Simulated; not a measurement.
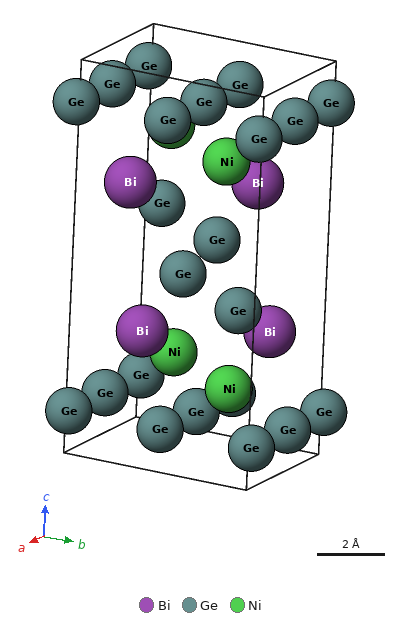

*The input geometry (spheres-only view of the cell of the calculation, seen slightly off an axis). An atom can appear more than once, as a periodic image.*

# Single-point calculation of NiGe3Bi (part 1 of 2)

- system: NiGe3Bi (Cmmm, 20 atoms in the cell)
- method: DFT PBE, scalar-relativistic, plane waves, PAW, no spin polarisation

The structure derives from a Materials Project entry. It belongs to a series of runs on one base structure; here: all 4 sites taken by Bi. Figures and captions count atoms from 1; the log counts them from 0 in places.

## The program's output
```
Engine: dft, aarch64-unknown-linux-gnu
Pseudopotentials: kind: paw
Pseudopotential: Bi, paw, valence charge 15, recommended cutoff 420 eV (normal), Bi.paw
Pseudopotential: Ge, paw, valence charge 14, recommended cutoff 420 eV (normal), Ge.paw
Pseudopotential: Ni, paw, valence charge 18, recommended cutoff 420 eV (normal), Ni.paw
Functional definition: PBE
  parameter kappa = 0.804
  parameter beta = 0.06672455060314922
  exchange = pbe_x(kappa = kappa, mu = beta*pi^2/3)
  correlation = pbe_c(beta = beta)
Crystal: 20 atoms, lattice volume = 404.707 Å³
Basis set: ecut = 420 eV, 7879 PW (Γ), exchange–correlation on 80×80×160 points (8 copies of the dense FFT grid, shifted against one another)
Bands: 180, of which v1, the nominal top of the filled ones, is band 150 counted from 1 (149 counted from 0)
Symmetry: 8 space group operations
Space group: Cmmm (ITA 65), of the structure as read, at distance tolerance 7.4e-5 Å
k-points: 14 of 32
Non-local potential: Bi, projectors of the file, l = 0: 2, l = 1: 2, l = 2: 2, l = 3: 2
Non-local potential: Ge, projectors of the file, l = 0: 2, l = 1: 2, l = 2: 3, l = 3: 1
Non-local potential: Ni, projectors of the file, l = 0: 3, l = 1: 2, l = 2: 3, l = 3: 1
PAW form: soft (Blöchl's): semilocal exchange-correlation on the pseudo side does not see the compensation charge
PAW one-centre angular grid: Bi, 590 points (default); XC on 64 Gauss nodes
PAW one-centre angular grid: Ge, 590 points (default); XC on 64 Gauss nodes
PAW one-centre angular grid: Ni, 590 points (default); XC on 64 Gauss nodes
Initial density: superposition of atomic densities (neutral atoms: chi_scale 0, normalization atom), corrected by the library's trained network
Initial wavefunctions: pseudopotential atomic-orbital guess
Functional: x = pbe(κ = 0.804, μ = 0.2195149727645171), c = pbe(β = 0.06672455060314922)
SCF iter   1: F=—  HF=-124482.867786 eV  |F-HF|=—  |Δ(HF+E_count)|=         —  Δρ=2.44e-3  dr2=2.47e-2  ethr=1.77e-3  ⟨swp⟩=5.4  Hψ=8459  notcnv=0  defer=82
preconditioner: auto → Kerker (q_TF=auto, 2.596 Å⁻¹)  [metal: Δε(μ)=0.022 eV  Ē_g=19.242 eV  σ=0.050 eV  W_gap=0.24  n_scr=130 (ndim 8)  ℏωp=30.2 eV  f_vac=0.003  D(μ)=12.49/eV (n_scr^D=82)]
SCF iter   2: F=—  HF=-124482.869913 eV  |F-HF|=—  |Δ(HF+E_count)|=   2.13e-3  Δρ=1.39e-3  dr2=9.45e-3  ethr=8.24e-6  ⟨swp⟩=2.1  Hψ=4607  notcnv=0  defer=170
SCF iter   3: F=—  HF=-124482.870422 eV  |F-HF|=—  |Δ(HF+E_count)|=   5.09e-4  Δρ=4.89e-4  dr2=1.31e-3  ethr=3.15e-6  ⟨swp⟩=2.0  Hψ=2897  notcnv=0  defer=170
SCF iter   4: F=—  HF=-124482.870259 eV  |F-HF|=—  |Δ(HF+E_count)|=   1.63e-4  Δρ=1.42e-4  dr2=1.50e-4  ethr=4.38e-7  ⟨swp⟩=2.0  Hψ=4130  notcnv=0  defer=170
SCF iter   5: F=—  HF=-124482.870249 eV  |F-HF|=—  |Δ(HF+E_count)|=   1.04e-5  Δρ=9.70e-5  dr2=5.22e-5  ethr=4.99e-8  ⟨swp⟩=2.0  Hψ=4081  notcnv=0  defer=170
SCF iter   6: F=—  HF=-124482.870290 eV  |F-HF|=—  |Δ(HF+E_count)|=   4.19e-5  Δρ=2.78e-5  dr2=8.04e-6  ethr=1.74e-8  ⟨swp⟩=2.0  Hψ=4076  notcnv=0  defer=170
SCF iter   7: F=—  HF=-124482.870290 eV  |F-HF|=—  |Δ(HF+E_count)|=   8.91e-8  Δρ=1.10e-5  dr2=1.69e-6  ethr=2.68e-9  ⟨swp⟩=2.0  Hψ=4076  notcnv=0  defer=170
SCF iter   8: F=—  HF=-124482.870290 eV  |F-HF|=—  |Δ(HF+E_count)|=   4.74e-8  Δρ=3.04e-6  dr2=1.07e-7  ethr=5.63e-10  ⟨swp⟩=2.0  Hψ=2856  notcnv=0  defer=170
SCF iter   9: F=-124482.870290 eV  HF=-124482.870290 eV  |F-HF|=1.05e-8  |Δ(HF+E_count)|=   6.23e-9  Δρ=1.58e-6  dr2=1.20e-8  ethr=3.33e-11  ⟨swp⟩=9.4  Hψ=11487  notcnv=0
SCF 1 converged in 9 iterations: F = -124482.870290 eV  dr2 = 1.20e-8
  greatest PAW one-centre occupation: 1.001 electrons in one spin orbital (limit 2), on the Ni atom at site 19 (counted from 0), in its partial waves of l = 1
```

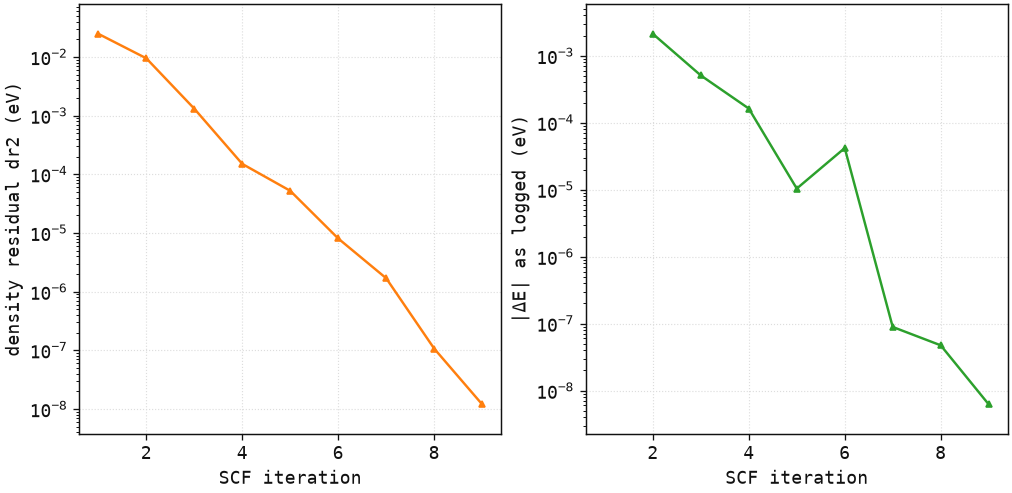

*Convergence of the self-consistent field: density residual dr2 and size of the energy change against the SCF iteration.*

The residual falls at every step.

```
SCF converged after 9 iterations
Free energy (F): -124482.870290 eV
Harris-Foulkes:  -124482.870290 eV  (|F-HF|=1.05e-8)
Internal energy: -124482.854669 eV  (E = F + TS)
E sigma→0 (E₀):  -124482.862480 eV
Entropy (-TS):   -0.015621 eV (-0.781 meV/atom)
Fermi energy:    11.709898 eV
--- Per-component energies (eV) ---
  E_band       = -3212.310243
  E_kinetic    = 3670.154116
  E_local      = -52627.685909  (includes V_loc(G=0)·N_el)
  E_nonlocal   = 9799.240713
  E_hartree    = 22358.847620
  E_xc         = -1850.980594
  E_vxc        = -1788.305737  (∫ρ·V_xc dr)
  E_paw        = -73400.124468  (= ΣΔE_a)
  E_vpaw       = -6983.416511  (= ΣTr[D̂ρ^β])
  E_aug_tail   = 0.004209  (compensation charges beyond the density's cutoff)
  E_ewald      = -32432.310355
  E_smearing   = -0.015621  (= −TS)
  E_closure    = -0.000000  (closes the sum)
  Σ components = -124482.870290   (vs F -124482.870290, Δ=0.00e0)
--- Forces (eV/Å), atoms counted from 1 ---
  atom   1  Bi     0.01519808    -0.00093604    -0.00000000
  atom   2  Bi     0.01519808    -0.00093604    -0.00000000
  atom   3  Bi    -0.01519808     0.00093604    -0.00000000
  atom   4  Bi    -0.01519808     0.00093604    -0.00000000
  atom   5  Ge     0.01161374    -0.02105278     0.00000000
  atom   6  Ge     0.01161374    -0.02105278     0.00000000
  atom   7  Ge    -0.01161374     0.02105278     0.00000000
  atom   8  Ge    -0.01161374     0.02105278     0.00000000
  atom   9  Ge    -0.03352271    -0.07552026     0.00000000
  atom  10  Ge    -0.03352271    -0.07552026     0.00000000
  atom  11  Ge     0.03352271     0.07552026     0.00000000
  atom  12  Ge     0.03352271     0.07552026     0.00000000
  atom  13  Ge     0.00608501     0.10751712     0.00000000
  atom  14  Ge     0.00608501     0.10751712     0.00000000
  atom  15  Ge    -0.00608501    -0.10751712     0.00000000
  atom  16  Ge    -0.00608501    -0.10751712     0.00000000
  atom  17  Ni     0.00566975     0.02798241     0.00000000
  atom  18  Ni     0.00566975     0.02798241     0.00000000
  atom  19  Ni    -0.00566975    -0.02798241     0.00000000
  atom  20  Ni    -0.00566975    -0.02798241     0.00000000
  max |Σ_I F_I| component: 7.63e-17 eV/Å
--- Stress (GPa, compression-positive) ---
        0.152727       0.055599       0.000000
        0.055599      -0.306223       0.000000
        0.000000       0.000000      -0.016855
  P = ⅓ Tr σ = -0.0568 GPa (-0.568 kbar)
--- Band table (eV; the first three rows and the last of 14) ---
  k-point 0: bands = ["-91.5932", "-91.5932", "-91.5932", "-91.5932", "-52.0172", "-52.0172", "-52.0171", "-52.0171", "-52.0114", "-52.0114", "-52.0112", "-52.0112", "-51.9999", "-51.9999", "-51.9998", "-51.9998", "-13.0740", "-13.0623", "-13.0571", "-13.0557", "-13.0476", "-13.0347", "-13.0219", "-13.0208", "-13.0185", "-13.0125", "-13.0028", "-13.0016", "-12.9991", "-12.9902", "-12.9893", "-12.9868", "-12.9830", "-12.9825", "-12.9802", "-12.9793", "-12.9791", "-12.9782", "-12.9722", "-12.9710",
      "-12.9680", "-12.9660", "-12.9608", "-12.9574", "-12.9563", "-12.9517", "-12.9515", "-12.9513", "-12.9451", "-12.9443", "-12.9426", "-12.9417", "-12.9407", "-12.9339", "-12.9291", "-12.9174", "-12.9107", "-12.9103", "-12.9083", "-12.9082", "-12.8974", "-12.8944", "-12.8928", "-12.8907", "-12.8886", "-12.8886", "-12.8826", "-12.8821", "-12.8806", "-12.8656", "-12.8614", "-12.8506", "-12.8481", "-12.8476", "-12.8463", "-12.8022", "-11.4970", "-11.4963", "-11.4947", "-11.4928",
      "-11.4840", "-11.4821", "-11.4813", "-11.4799", "-11.4792", "-11.4791", "-11.4774", "-11.4770", "-11.4700", "-11.4680", "-11.4675", "-11.4662", "-11.4658", "-11.4632", "-11.4563", "-11.4557", "-1.4335", "-0.7228", "0.1176", "0.9385", "0.9477", "2.2237", "2.4705", "2.5105", "2.9982", "3.2025", "3.2314", "4.0741", "4.0875", "5.1723", "5.8613", "5.9608", "6.5452", "6.5792", "6.6355", "6.9240", "7.2741", "7.3998", "7.4025", "7.4954",
      "7.6300", "7.9791", "8.1317", "8.6457", "8.6570", "8.7208", "8.7724", "8.9475", "9.1890", "9.2227", "9.4216", "9.4304", "9.5184", "9.5350", "9.5906", "9.6032", "9.6127", "9.6150", "9.7378", "9.7398", "9.9697", "10.0667", "10.2797", "10.3942", "10.4609", "10.7391", "10.9807", "11.0331", "11.0713", "11.4027", "11.5037", "11.5469", "11.5602", "12.1910", "12.3139", "12.4154", "12.8145", "12.8164", "12.9079", "13.5152",
      "13.7913", "14.3829", "14.4213", "14.4958", "14.8503", "14.9694", "15.9614", "15.9725", "16.0329", "16.1097", "16.3633", "16.7592", "16.7916", "17.0412", "17.2027", "17.2257", "17.2847", "17.6387", "17.7931", "18.3660"]
```

Time and hardware: the PBE single point behind this (20 atoms in its input) took 9.8 s on 8 threads of Arm Neoverse V1, with a peak memory of 3.1 GiB. Command: `dft run input.yaml --threads 8 --pin off --max-ram 14336MiB --backend cpu --events-out ev --progress --plain --runs-dir out`. The host was shared, and the program was a development build.
